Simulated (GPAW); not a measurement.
## AlP: optical spectrum from first principles

Aim: the dielectric function of AlP, and the optical constants that follow from it. The cell comes from an older database entry, whose edges can differ from later determinations, mostly by under a per cent.

Calculated with GPAW 26.7.0; DFT, LDA, plane-wave PAW (GPAW data sets), scalar-relativistic, RPA, optical limit.

The database entry behind the starting cell differs from later determinations by our own check (0.1 to 0.3 % short, probably kX units), so it need not match the best structure at ambient conditions.

## (1) The structure

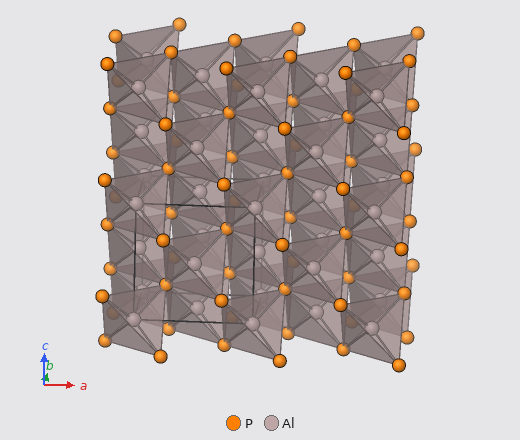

Start, viewed slightly off an axis; phosphorus orange, aluminium light grey. 2×1×2 cells are drawn. This picture shows the conventional cell, with its axes. Some periodic images of atoms are drawn too.

Structure file:

```cif
data_structure
_symmetry_space_group_name_H-M 'P 1'
_symmetry_Int_Tables_number 1
_cell_length_a 3.8544
_cell_length_b 3.8544
_cell_length_c 3.8544
_cell_angle_alpha 60.000
_cell_angle_beta 60.000
_cell_angle_gamma 60.000
_cell_volume 40.49
loop_
_atom_site_label
_atom_site_type_symbol
_atom_site_fract_x
_atom_site_fract_y
_atom_site_fract_z
_atom_site_occupancy
P1 P 0.75000 0.75000 0.75000 1
Al2 Al 0.00000 0.00000 0.00000 1
```

## (2) Dielectric function, RPA

Local fields let the induced charge screen the field inside the cell, which as a rule lowers ε, most along directions where the density is uneven.

df.py

```python
from gpaw.response.df import DielectricFunction

df = DielectricFunction('full.gpw', frequencies={'type': 'nonlinear', 'domega0': 0.03, 'omega2': 8},
                        ecut=50,
                        eta=0.15,
                        nbands=25,
                        txt='df.txt')
for direction in ['x', 'z']:
    df.get_dielectric_function(xc='RPA', direction=direction, filename=f'df_{direction}.csv')
```

Run with:

```console
OMP_NUM_THREADS=1 python df.py
```

Numbers of over 12 decimals in the logs are rounded to 6 here.

Output:

```text
Using integrator: PointIntegrator
NonLinearFrequencyDescriptor(from 0.000 to 43.870 eV, 448 points)
Nonperiodic BCs:  [False False False]
Using integrator: PointIntegrator
NonLinearFrequencyDescriptor(from 0.000 to 43.870 eV, 448 points)
Nonperiodic BCs:  [False False False]

Calculating chi0 body with:
    Ground state adapter containing:
    Number of spins: 1
    Number of kpoints: 1331
    Number of irreducible kpoints: 56
    Number of completely occupied states: 4
    Number of partially occupied states: 4

    Linear response parametrization:
    q_c: [0.0, 0.0, 0.0]
    Number of frequency points: 448
    Planewave cutoff: 50.0
    Number of bands: 25
    Number of planewaves: 27
    Broadening (eta): 0.15

Integrating chi0 body.

Symmetries of q_c:
    Direct symmetries (Uq -> q): 24
    Indirect symmetries (TUq -> q): 24
In total 48 allowed symmetries.

56 groups of equivalent kpoints. 95.792637% reduction.

Integral kind: spectral function

Calculating chi0 optical extensions with:
    Ground state adapter containing:
    Number of spins: 1
    Number of kpoints: 1331
    Number of irreducible kpoints: 56
    Number of completely occupied states: 4
    Number of partially occupied states: 4

    Linear response parametrization:
    Number of frequency points: 448
    Planewave cutoff: 50.0
    Number of bands: 25
    Number of planewaves: 27
    Broadening (eta): 0.15
Integrating chi0 head and wings.

Symmetries of q_c:
    Direct symmetries (Uq -> q): 24
    Indirect symmetries (TUq -> q): 24
In total 48 allowed symmetries.

56 groups of equivalent kpoints. 95.792637% reduction.

Integral kind: spectral function wings
```

It took 3.3 s on 1 thread of Arm Neoverse V2, shared host; peak memory 0.21 GiB.

Numbers from this step:

| Property | Result |
| --- | --- |
| electronic dielectric constant ε∞, mean over x, y and z (by symmetry where fewer were run) | 8.002 |
| main peak of Im epsilon, first axis | 4.410 eV |

Values under the direct gap are tails of Lorentzian lines. Im ε, E ∥ x or z against photon energy; read off at these points:

```
photon energy (eV)  Im ε, E ∥ x or z
               0.0                 0
               1.0             0.102
               2.0             0.297
               3.0              1.34
               4.0              16.6
               4.4              21.4
               5.0              14.7
               5.6              13.9
               6.0              7.11
               7.0              4.53
               8.0              3.61
               9.0              2.24
              10.0              1.67
              11.0              1.05
              12.0             0.807
              13.0             0.483
```

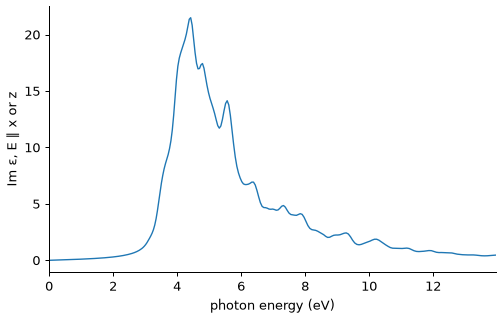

Im ε, E ∥ x or z against photon energy.

Table of Re ε, E ∥ x or z by photon energy:

```
photon energy (eV)  Re ε, E ∥ x or z
                 0              8.00
                 1              8.32
                 2              9.54
                 3              13.5
                 4              16.7
                 5             -1.50
                 6             -4.81
                 7             -2.73
                 8             -3.34
                 9             -1.80
                10             -1.30
                11             -1.25
                12            -0.958
                13            -0.604
```

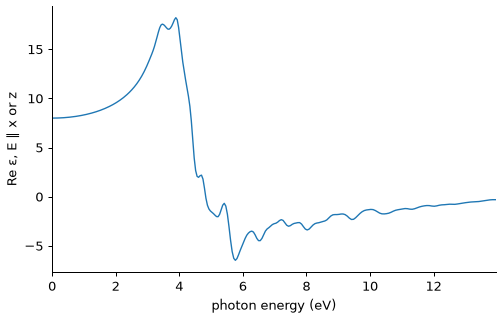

Re ε, E ∥ x or z against photon energy.

Values under the direct gap are tails of Lorentzian lines. Table of loss function −Im 1/ε at q → 0, E ∥ x or z by energy loss; read off at these points:

```
energy loss (eV)  loss function −Im 1/ε at q → 0, E ∥ x or z
               0                                           0
               1                                     0.00147
               2                                     0.00326
               3                                     0.00730
               4                                      0.0299
               5                                      0.0675
               6                                      0.0967
               7                                       0.162
               8                                       0.149
               9                                       0.271
              10                                       0.374
              11                                       0.393
              12                                       0.514
              13                                       0.808
```

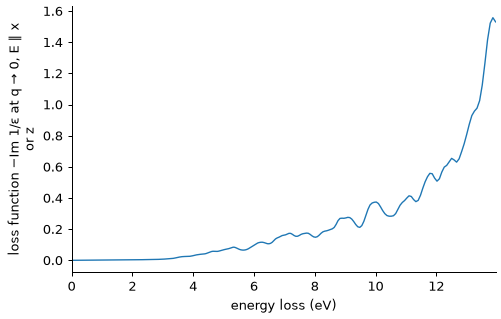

Loss function −Im 1/ε at q → 0, E ∥ x or z against energy loss.

Refractive index n and extinction k against photon energy:

```
photon energy (eV)      n       k
                 0   2.83       0
                 1   2.88  0.0177
                 2   3.09  0.0481
                 3   3.67   0.182
                 4   4.48    1.85
                 5   2.57    2.85
                 6   1.37    2.59
                 7   1.13    2.00
                 8  0.888    2.03
                 9  0.733    1.53
                10  0.640    1.31
                11  0.438    1.20
                12  0.384    1.05
                13  0.291   0.830
```

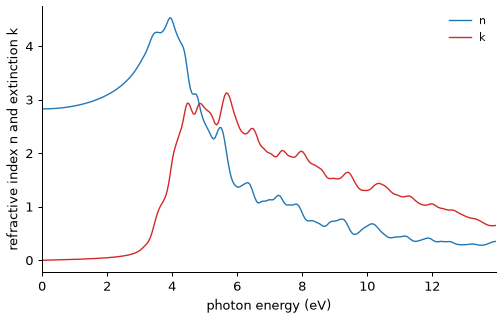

Refractive index n and extinction k against photon energy.

Values under the direct gap are tails of Lorentzian lines. Table of Im ε, E ∥ x or z by photon energy; read off at these points:

```
photon energy (eV)  without local fields  with local fields
               0.0                     0                  0
               1.0                 0.121              0.102
               2.0                 0.354              0.297
               3.0                  1.56               1.34
               4.0                  20.7               16.6
               4.4                  26.5               21.4
               5.0                  17.5               14.7
               6.0                  7.89               7.11
               7.0                  4.94               4.53
               8.0                  3.08               3.61
               9.0                  2.12               2.24
              10.0                  1.53               1.67
              11.0                 0.807               1.05
              12.0                 0.565              0.807
              13.0                 0.357              0.483
```

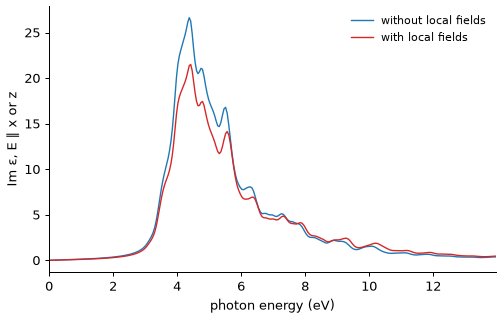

Im ε, E ∥ x or z against photon energy.

From ε follow the optical constants at some laser and lamp lines:

```
wavelength (nm)     n      k  R (%)     1/α
           1550  2.86  0.014   23.3  9.0 µm
            633  3.08  0.046   26.0  1.1 µm
            450  3.46  0.115   30.4  312 nm
            405  3.74  0.211   33.5  153 nm
            308  4.44  1.939   46.8   13 nm
            248  2.57  2.849   50.7  6.9 nm
            193  1.38  2.454   52.8  6.3 nm
```

Below the direct gap, k and the depth come from the tails of the Lorentzian lines, not from transitions.

Rows near the edge hang on the gap, which this functional as a rule makes too small, and phonon-assisted absorption is left out.

## (3) What came out

| Quantity | Value |
| --- | --- |
| electronic dielectric constant ε∞, mean over x, y and z (by symmetry where fewer were run) (RPA) | 8.00 |
| main peak of Im epsilon, first axis | 4.41 eV |

What this shows: At this level (LDA, RPA) AlP has ε∞ = 8.00 and n = 2.86 at 1550 nm, and Im ε peaks at 4.4 eV. Local fields change the static value along x from 9.06 to 8.00 (-12 %). Distinct maxima of Im ε, read by a parabola through the highest points, lie at 4.41 eV (22) and 5.56 eV (14). Excitons and phonon-assisted transitions are missing; LDA gaps are as a rule too small, which pulls the onset down and ε∞ up. The sum runs over mesh points, so small or evenly spaced maxima can still be ripples of the mesh.

[Machine, clock and banner lines and Python warnings are left out of the logs.]

[Logs are printed without paths, hosts, clocks, repeated set-up lines and the standing remarks that a program may print on its own settings, such as how far it seeks lower states.]

[Hosts, paths, dates, database ids (printed as entryN), source tags and the programs' standing remarks are cut or masked in the printed files.]
